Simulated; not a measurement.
Geometry relaxation, with input and output: MgB

MgB (2 atoms in the cell), computed with DFT PBEsol, scalar-relativistic, plane waves, PAW, no spin polarisation.

The structure was made by swapping elements on the sites of another compound; it need not be a known phase. It belongs to a series of runs on one base structure; here: Tl -> B on all its sites, cell and atoms relaxed. Figures and captions count atoms from 1; the log counts them from 0 in places.

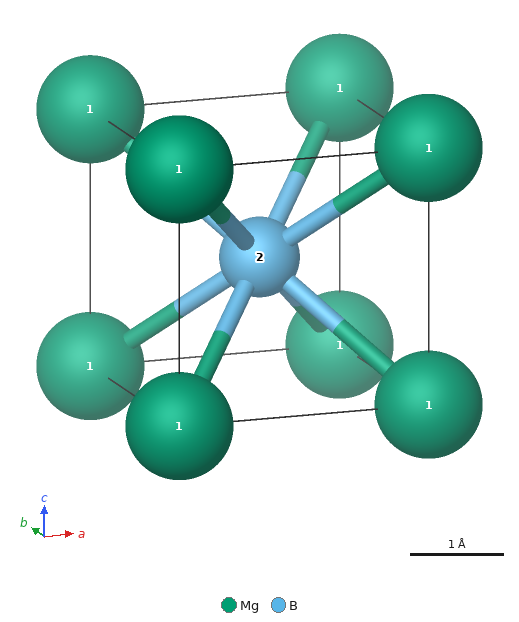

*The structure as given in the input (ball-and-stick view of the cell of the calculation, seen slightly off an axis; atoms are numbered from 1 in the order of the input).*

Near neighbours in the crystal (not all of them lie inside the picture): Mg has 8 B at 2.49 Å; B has 8 Mg at 2.49 Å.

**Key numbers**

```csv
quantity,value
outcome,converged
space group (tolerance 0.01 Å),Pm-3m (221)
electrons treated,13
free energy,−2063.1151 eV
Fermi energy,8.657 eV
gap on the k-point mesh,none (metallic)
pressure,0.03 GPa
final volume,23.68 Å³
largest force (length of the vector) at the end,under 0.001 eV/Å
final cell,"a = 2.872 Å, b = 2.872 Å, c = 2.872 Å, α = 90.00°, β = 90.00°, γ = 90.00°"
hardware,"1 thread of Arm Neoverse V1, 24 GiB of memory available, shared host"
wall time,5.4 s
peak memory,0.28 GiB
```

**The input**
```yaml
crystal:
  lattice:
    - [2.8707205667, 0.0, 0.0]
    - [0.0, 2.8707205667, 0.0]
    - [0.0, 0.0, 2.8707205667]
  atoms:
    - { symbol: Mg, position: [0.0, 0.0, 0.0] }
    - { symbol: B, position: [0.5, 0.5, 0.5] }
basis:
  ecutwfc: 420
kpoints:
  mp_grid: { grid: [14, 14, 14] }
hamiltonian:
  xc: pbesol
scf:
  occupations: { method: gaussian, width: 0.1 }
output:
  forces: true
  stress: true
  eigenvalues: true
relax:
  adjacent_minimum: "off"
  f_tol: 0.01
  max_steps: 60
  cell: { stress_tol: 0.1 }
```

Run as:
```bash
dft run input.yaml --threads 1 --pin off --max-ram 2560MiB --backend cpu --events-out ev --progress --plain --runs-dir out
```

**Log**
```
Engine: dft, aarch64-unknown-linux-gnu
Pseudopotentials: kind: paw
Pseudopotential: Mg, paw, valence charge 10, recommended cutoff 420 eV (normal), Mg.paw
Pseudopotential: B, paw, valence charge 3, recommended cutoff 420 eV (normal), B.paw
Functional definition: PBEsol
  exchange = pbesol_x
  correlation = pbesol_c
Crystal: 2 atoms, lattice volume = 23.658 Å³
Basis set: ecut = 420 eV, 461 PW (Γ), exchange–correlation on 40×40×40 points (8 copies of the dense FFT grid, shifted against one another)
Bands: 11, of which v1, the nominal top of the filled ones, is band 7 counted from 1 (6 counted from 0)
Symmetry: 48 space group operations
Space group: Pm-3m (ITA 221), of the structure as read, at distance tolerance 2.9e-5 Å
k-points: 120 of 2744
Non-local potential: Mg, projectors of the file, l = 0: 3, l = 1: 2, l = 2: 1
Non-local potential: B, projectors of the file, l = 0: 2, l = 1: 2, l = 2: 1
PAW form: soft (Blöchl's): semilocal exchange-correlation on the pseudo side does not see the compensation charge
PAW frozen core: Mg, regenerated for the run's functional, and the local potential with it (the file was generated under x = pbe(κ = 0.804, μ = 0.2195149727645171), c = pbe(β = 0.06672455060314922))
PAW frozen core: B, regenerated for the run's functional, and the local potential with it (the file was generated under x = pbe(κ = 0.804, μ = 0.2195149727645171), c = pbe(β = 0.06672455060314922))
PAW one-centre angular grid: Mg, 110 points (default); XC on 64 Gauss nodes
PAW one-centre angular grid: B, 110 points (default); XC on 64 Gauss nodes
Initial density: superposition of atomic densities (neutral atoms: chi_scale 0, normalization atom), corrected by the library's trained network
Initial wavefunctions: pseudopotential atomic-orbital guess
Functional: x = pbesol(κ = 0.804, μ = 0.12345679012345678), c = pbesol(β = 0.046)
SCF iter   1: F=—  HF=-2063.117873 eV  |F-HF|=—  |Δ(HF+E_count)|=         —  Δρ=4.63e-3  dr2=6.51e-3  ethr=1.77e-3  ⟨swp⟩=5.0  Hψ=7827  notcnv=0
preconditioner: auto → none  [metal: Δε(μ)=0.030 eV  Ē_g=10.973 eV  σ=0.100 eV  W_gap=0.17  n_scr=6 (ndim 8)  ℏωp=17.1 eV  f_vac=0.000  D(μ)=0.64/eV (n_scr^D=6)  sad-step TF]
SCF iter   2: F=—  HF=-2063.115990 eV  |F-HF|=—  |Δ(HF+E_count)|=   1.88e-3  Δρ=2.65e-3  dr2=2.40e-3  ethr=5.01e-5  ⟨swp⟩=1.1  Hψ=2290  notcnv=0
SCF iter   3: F=—  HF=-2063.115065 eV  |F-HF|=—  |Δ(HF+E_count)|=   9.25e-4  Δρ=3.42e-4  dr2=2.30e-5  ethr=1.85e-5  ⟨swp⟩=2.0  Hψ=1559  notcnv=0
SCF iter   4: F=—  HF=-2063.115060 eV  |F-HF|=—  |Δ(HF+E_count)|=   4.87e-6  Δρ=4.79e-5  dr2=2.45e-7  ethr=1.77e-7  ⟨swp⟩=2.4  Hψ=1944  notcnv=0
iter 5 did not close the SCF: its close was put off for the readings that it lacked (scf_convergence_deferred on its scf_iter line)
SCF iter   5: F=-2063.115060 eV  HF=-2063.115060 eV  |F-HF|=1.19e-9  |Δ(HF+E_count)|=   1.20e-7  Δρ=5.78e-6  dr2=3.51e-9  ethr=1.89e-9  ⟨swp⟩=2.6  Hψ=2012  notcnv=0
SCF iter   6: F=-2063.115060 eV  HF=-2063.115060 eV  |F-HF|=7.73e-12  |Δ(HF+E_count)|=   1.54e-9  Δρ=2.92e-7  dr2=7.13e-12  ethr=2.70e-11  ⟨swp⟩=2.2  Hψ=4442  notcnv=0
SCF 1 converged in 6 iterations: F = -2063.115060 eV  dr2 = 7.13e-12
  greatest PAW one-centre occupation: 1.000 electrons in one spin orbital (limit 2), on the Mg atom at site 0 (counted from 0), in its partial waves of l = 0
relax step   1: F+E_penalty+E_count = -2063.11505994 eV  Δ(F+E_penalty+E_count) = +0.000e0 eV  max|allowed force component| = 5.382e-31 eV/Å  Δτ_max = 0.0000 Å  P = +0.101 GPa  Ω = 23.658 Å³  (6 SCF iters, dr2 threshold 1.00e-7 eV, accepted)
Crystal: 2 atoms, lattice volume = 23.677 Å³
Initial density: handed on by an earlier stage of this run
Initial wavefunctions: those handed on with the density
iter 1 solved again at ethr=3.52e-9 eV; its pass at ethr=3.10e-3 eV (dr2=4.58e-7 eV) is discarded
SCF iter   1: F=—  HF=-2063.115051 eV  |F-HF|=—  |Δ(HF+E_count)|=         —  Δρ=3.52e-5  dr2=4.55e-7  ethr=3.52e-9  ⟨swp⟩=2.4  Hψ=8918  notcnv=0
preconditioner: auto → none  [metal: Δε(μ)=0.023 eV  Ē_g=10.975 eV  σ=0.100 eV  W_gap=0.13  n_scr=6 (ndim 8)  ℏωp=17.1 eV  f_vac=0.000  D(μ)=0.65/eV (n_scr^D=6)]
SCF iter   2: F=-2063.115058 eV  HF=-2063.115058 eV  |F-HF|=1.60e-8  |Δ(HF+E_count)|=   6.45e-6  Δρ=8.80e-6  dr2=2.04e-8  ethr=1.98e-10  ⟨swp⟩=3.1  Hψ=4778  notcnv=0
SCF 2 converged in 2 iterations: F = -2063.115058 eV  dr2 = 2.04e-8
relax step   2: F+E_penalty+E_count = -2063.11505779 eV  Δ(F+E_penalty+E_count) = +2.155e-6 eV  max|allowed force component| = 2.301e-31 eV/Å  Δτ_max = 0.0000 Å  P = +0.027 GPa  Ω = 23.677 Å³  energy of the carried Pulay correction = -1.004e-5 eV  (2 SCF iters, dr2 threshold 2.57e-8 eV, accepted)
Initial wavefunctions: pseudopotential atomic-orbital guess (no wavefunctions were taken with the density)
iter 1 solved again at ethr=1.48e-8 eV; its pass at ethr=3.10e-3 eV (dr2=1.92e-6 eV) is discarded
SCF iter   1: F=—  HF=-2063.115051 eV  |F-HF|=—  |Δ(HF+E_count)|=         —  Δρ=8.17e-6  dr2=1.74e-8  ethr=1.48e-8  ⟨swp⟩=3.8  Hψ=11344  notcnv=0
SCF iter   2: F=—  HF=-2063.115059 eV  |F-HF|=—  |Δ(HF+E_count)|=   8.21e-6  Δρ=4.36e-6  dr2=3.37e-9  ethr=1.34e-10  ⟨swp⟩=2.0  Hψ=2102  notcnv=0
SCF iter   3: F=-2063.115059 eV  HF=-2063.115059 eV  |F-HF|=4.91e-11  |Δ(HF+E_count)|=   1.49e-9  Δρ=4.49e-7  dr2=3.38e-11  ethr=1.00e-12  ⟨swp⟩=3.7  Hψ=5880  notcnv=0
SCF 3 converged in 3 iterations: F = -2063.115059 eV  dr2 = 3.38e-11
relax step   3: F+E_penalty+E_count = -2063.11505903 eV  Δ(F+E_penalty+E_count) = -1.242e-6 eV  max|allowed force component| = 2.958e-31 eV/Å  Δτ_max = 0.0000 Å  P = +0.027 GPa  Ω = 23.677 Å³  stress off target by 2.73e-2 GPa  SCF on the basis re-selected at this cell (its energy is not comparable with the rows above)  (3 SCF iters)
```

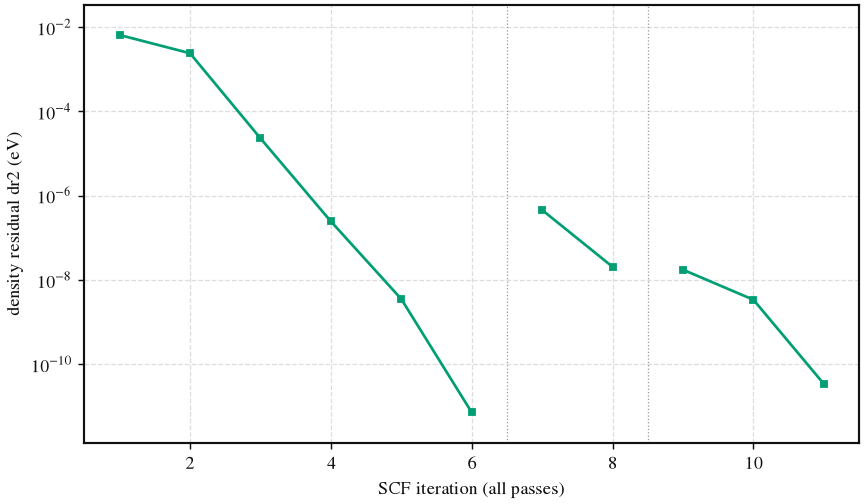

*Convergence of the self-consistent field: density residual dr2 against the SCF iteration. The dotted lines part the SCF passes of the relaxation: geometry steps, rejected trials and re-solves on a re-selected basis.*

The passes take 6, 2 and 3 iterations.

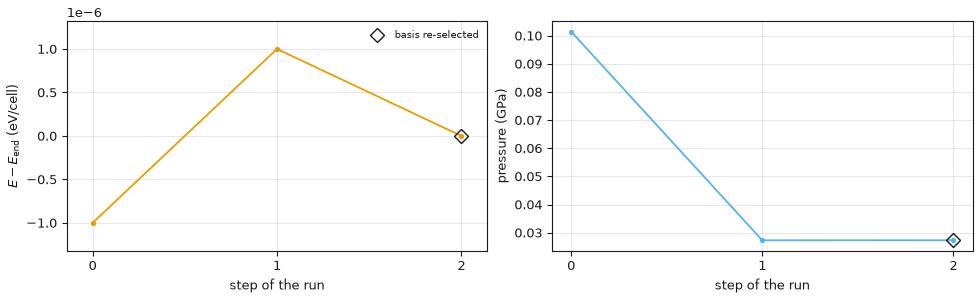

*Progress of the relaxation, step by step (the first geometry is step 0 here and step 1 in the log).*

No atom moves by more than 0.005 Å relative to the cell. Cell: a = b = c 2.871 → 2.872 Å (0.0 %). Volume +0.1 %. The space group stays Pm-3m (No. 221). Over 1 geometry step the energy rises by next to nothing (0.0 meV per cell of the calculation). All forces vanish by symmetry, so only the cell relaxes. The pressure goes from 0.10 to 0.03 GPa. A last SCF at the same geometry on a re-selected plane-wave basis shifts the energy by next to nothing (0.0 meV per cell of the calculation).

```
basis re-selected at this cell: Δ(F+E_penalty+E_count) = -1.242e-6 eV, ΔP = +0.000 GPa vs the last step (what re-selecting the basis moved, of the pressure what is left beyond the Pulay correction that the steps carried, after the strain that the cell walked since its last selection, with what the two solves' SCF thresholds leave and, on support functions, any second-order correction that the steps lacked; it is no measure of the basis error at this ecutwfc). This SCF's stress stands 2.73e-2 GPa from its target on what of the cell is left free (relax.cell.stress_tol is 1.00e-1 GPa) and its largest allowed force component is 2.96e-31 eV/Å (relax.f_tol is 1.00e-2 eV/Å): within both
SCF converged after 3 iterations
Free energy (F): -2063.115059 eV
Harris-Foulkes:  -2063.115059 eV  (|F-HF|=4.91e-11)
Internal energy: -2063.111825 eV  (E = F + TS)
E sigma→0 (E₀):  -2063.113442 eV
Entropy (-TS):   -0.003234 eV (-1.617 meV/atom)
Fermi energy:    8.657139 eV
--- Per-component energies (eV) ---
  E_band       = -309.405145
  E_kinetic    = 119.039487
  E_local      = -1523.707017  (includes V_loc(G=0)·N_el)
  E_nonlocal   = 108.914212
  E_hartree    = 544.095312
  E_xc         = -59.759921
  E_vxc        = -74.174418  (∫ρ·V_xc dr)
  E_paw        = -355.696486  (= ΣΔE_a)
  E_vpaw       = -27.668214  (= ΣTr[D̂ρ^β])
  E_aug_tail   = -0.000004  (compensation charges beyond the density's cutoff)
  E_ewald      = -896.070982
  E_core_change = 0.073573  (= ΣΔE_core)
  E_smearing   = -0.003234  (= −TS)
  E_closure    = -0.000000  (closes the sum)
  Σ components = -2063.115059   (vs F -2063.115059, Δ=0.00e0)
--- Forces (eV/Å), atoms counted from 1 ---
  atom   1  Mg    -0.00000000    -0.00000000    -0.00000000
  atom   2  B     -0.00000000     0.00000000    -0.00000000
  max |Σ_I F_I| component: 9.86e-31 eV/Å
--- Stress (GPa, compression-positive) ---
        0.027317       0.000000       0.000000
        0.000000       0.027317       0.000000
        0.000000       0.000000       0.027317
  P = ⅓ Tr σ = 0.0273 GPa (0.273 kbar)
--- Band table (eV; the first three rows and the last of 120) ---
  k-point 0: bands = ["-66.1511", "-33.0717", "-33.0717", "-33.0717", "-2.2804", "11.1947", "11.1947", "11.1947", "15.6428", "15.6428", "17.9432"]
  k-point 1: bands = ["-66.1509", "-33.0747", "-33.0715", "-33.0715", "-2.1977", "10.4878", "11.2421", "11.2421", "15.7344", "16.2647", "18.1336"]
  k-point 2: bands = ["-66.1502", "-33.0830", "-33.0707", "-33.0707", "-1.9507", "9.0517", "11.3795", "11.3795", "16.0086", "17.2024", "18.8895"]
  k-point 119: bands = ["-66.1375", "-33.1165", "-33.1165", "-33.1165", "7.0398", "7.2735", "7.2735", "7.2735", "12.6257", "12.6257", "12.6257"]
--- Relaxed structure (2 steps of the walk, 2 accepted, 1 SCFs on fresh bases) ---
  F+E_penalty+E_count = -2063.11505903 eV   max|allowed force component| = 2.958e-31 eV/Å   (the final SCF, on the basis selected at the relaxed cell)
  cell:  # Å, volume = 23.6774 Å³
    - [2.871518109763599, 0.0, 8.024708101613482e-36]
    - [0.0, 2.871518109763599, 0.0]
    - [1.0030885127016853e-35, 0.0, 2.871518109763599]
  atoms:
    - { symbol: Mg, position: [1.6379084254425524e-38, -2.18387790059007e-38, 1.091938950295035e-38] }
    - { symbol: B, position: [0.49999999999999994, 0.49999999999999994, 0.49999999999999994] }
```

**Trajectory as extended XYZ (Å, eV, eV/Å), 3 frames, from step=1 to step=3**
```
2
Lattice="2.8707 0.0000 0.0000 0.0000 2.8707 0.0000 0.0000 0.0000 2.8707" Properties=species:S:1:pos:R:3:forces:R:3 step=1 energy=-2063.11506 pressure_GPa=0.10
Mg    0.0000    0.0000    0.0000    0.0000   0.0000   0.0000
B     1.4354    1.4354    1.4354    0.0000   0.0000   0.0000
2
Lattice="2.8715 0.0000 0.0000 0.0000 2.8715 0.0000 0.0000 0.0000 2.8715" Properties=species:S:1:pos:R:3:forces:R:3 step=2 energy=-2063.11506 pressure_GPa=0.03
Mg    0.0000    0.0000    0.0000    0.0000   0.0000   0.0000
B     1.4358    1.4358    1.4358    0.0000   0.0000   0.0000
2
Lattice="2.8715 0.0000 0.0000 0.0000 2.8715 0.0000 0.0000 0.0000 2.8715" Properties=species:S:1:pos:R:3:forces:R:3 step=3 energy=-2063.11506 pressure_GPa=0.03
Mg    0.0000    0.0000    0.0000    0.0000   0.0000   0.0000
B     1.4358    1.4358    1.4358    0.0000   0.0000   0.0000
```

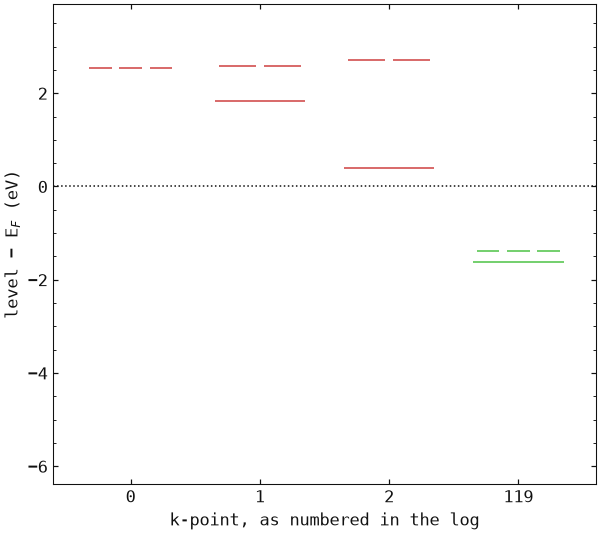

*Kohn–Sham levels near the Fermi level (dotted) at the few k-points that the log prints; levels within 0.02 eV of each other stand side by side.*

The system is metallic on the full mesh.
